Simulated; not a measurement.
# O_i in Ga₂O₃ by PBEsol and r²SCAN

An O interstitial, placed in a void with 6 neighbours (O_i) in Ga₂O₃ (C2/m), in a supercell of 120 atoms, run with PBEsol and with r²SCAN, both on r²SCAN geometries, the first with 1 × 1 × 1 k-points, the second with 2 × 2 × 2 k-points. Chemical potentials are those of the pure elements in each functional. For O this is the O-rich limit, where the defect costs the least; other conditions shift all charge states alike. Each panel has its own valence edge at zero. The table lists the levels that lie inside the gap in both.

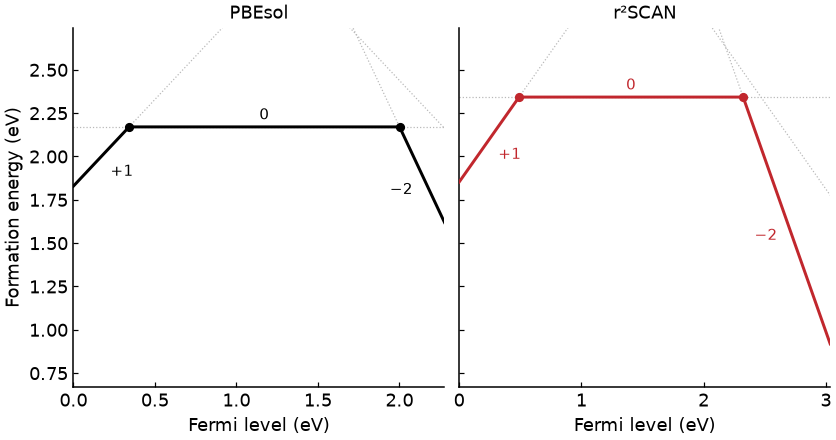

| level above the valence edge (eV) | PBEsol | r²SCAN |
| --- | --- | --- |
| ε(+1/0) | 0.34 | 0.49 |
| ε(0/−2) | 2.00 | 2.32 |
| gap | 2.28 | 3.04 |

The gap opens from 2.28 eV in PBEsol to 3.04 eV in r²SCAN. Through the gap the lowest state goes +1 → 0 → −2 in both. Of the levels inside both gaps, counted from each one's valence edge, ε(0/−2) moves the most, up by 0.32 eV. The k-points differ too, so differences of a tenth of an eV needn't come from the functional. Charge states from +1 to −2 were run. Only this site was run; in some charge states another one may be lower. Dotted lines continue the other charge states.

Unless a measurement is named, the values are calculated.

Measured cost of this study's runs, whether or not they are used above, on shared hosts:

| run | level | formula | atoms | charge | k-mesh | cutoff | hardware | runs | wall time |
| --- | --- | --- | --- | --- | --- | --- | --- | --- | --- |
| cell relaxation | r2SCAN | Ga2O3 | 10 | 0 | 9×9×5 | 500 eV | 1 × NVIDIA GB200 (shared by up to 2 runs) with 32 threads of Arm Neoverse V2 | 1 | 5.3 s |
| DFPT phonons | PBEsol | Ga2O3 | 10 | 0 | 8×8×4 | 420 eV | 1 × NVIDIA GB200 (shared by up to 2 runs) with 32 threads of Arm Neoverse V2 | 1 | 24 s |
| SCF | r2SCAN | Ga2O3 | 10 to 120 | 0 | 1×1×1 to 9×9×5 | 500 eV | 1 × NVIDIA GB200 (shared by up to 2 runs) with 32 threads of Arm Neoverse V2 | 3 | 1.5 to 1.8 s each |
| relaxation of atoms | r2SCAN | Ga2O3; Ga48O73 | 20 to 121 | -2 to 0 | 1×1×1 to 1×3×2 | 500 eV | 1 × NVIDIA GB200 (shared by up to 2 runs) with 32 threads of Arm Neoverse V2 | 5 | 2.1 to 20 s each |
| relaxation of atoms | r2SCAN, spin-polarised | Ga48O73 | 121 | -2 to +1 | 1×1×1 | 500 eV | 1 × NVIDIA GB200 (shared by up to 2 runs) with 32 threads of Arm Neoverse V2 | 4 | 25 to 37 s each |
| SCF and bands | r2SCAN | Ga2O3 | 10 | 0 | 9×9×5 | 500 eV | 1 × NVIDIA GB200 (shared by up to 2 runs) with 32 threads of Arm Neoverse V2 | 2 | 4.2 to 6.3 s each |
| SCF, from a saved state | r2SCAN | Ga48O73 | 121 | -2 to 0 | 2×2×2 | 500 eV | 1 × NVIDIA GB200 (shared by up to 2 runs) with 32 threads of Arm Neoverse V2 | 6 | 4.6 to 8 s each |
| SCF and fields at the nuclei, from a saved state | r2SCAN, spin-polarised | Ga48O73 | 121 | -2 to +1 | 2×2×2 | 500 eV | 1 × NVIDIA GB200 (shared by up to 2 runs) with 32 threads of Arm Neoverse V2 | 4 | 15 to 18 s each |
| place-levels (post-processing) | r2SCAN | Ga48O73 | 121 | 0 | – | – | 32 threads of Arm Neoverse V2 | 1 | 0.72 s |
| SCF | PBEsol | Ga48O73; Ga2O3 | 60 to 121 | -2 to 0 | 1×1×1 to 1×1×2 | 420 eV | 1 × NVIDIA GB200 (shared by up to 2 runs) with 32 threads of Arm Neoverse V2 | 3 | 1.4 to 3.6 s each |
| SCF and fields at the nuclei | PBEsol, spin-polarised | Ga48O73 | 121 | -2 to +1 | 1×1×1 | 420 eV | 1 × NVIDIA GB200 (shared by up to 2 runs) with 32 threads of Arm Neoverse V2 | 4 | 6.5 to 7.3 s each |
| SCF and bands | PBEsol | Ga2O3 | 10 | 0 | 9×9×5 | 420 eV | 1 × NVIDIA GB200 (shared by up to 2 runs) with 32 threads of Arm Neoverse V2 | 1 | 2.7 s |
| place-levels (post-processing) | PBEsol | Ga48O73 | 121 | 0 | – | – | 32 threads of Arm Neoverse V2 | 1 | 0.5 s |

Each time is that of one step. Some steps read the files of earlier runs, which need not all be listed here.
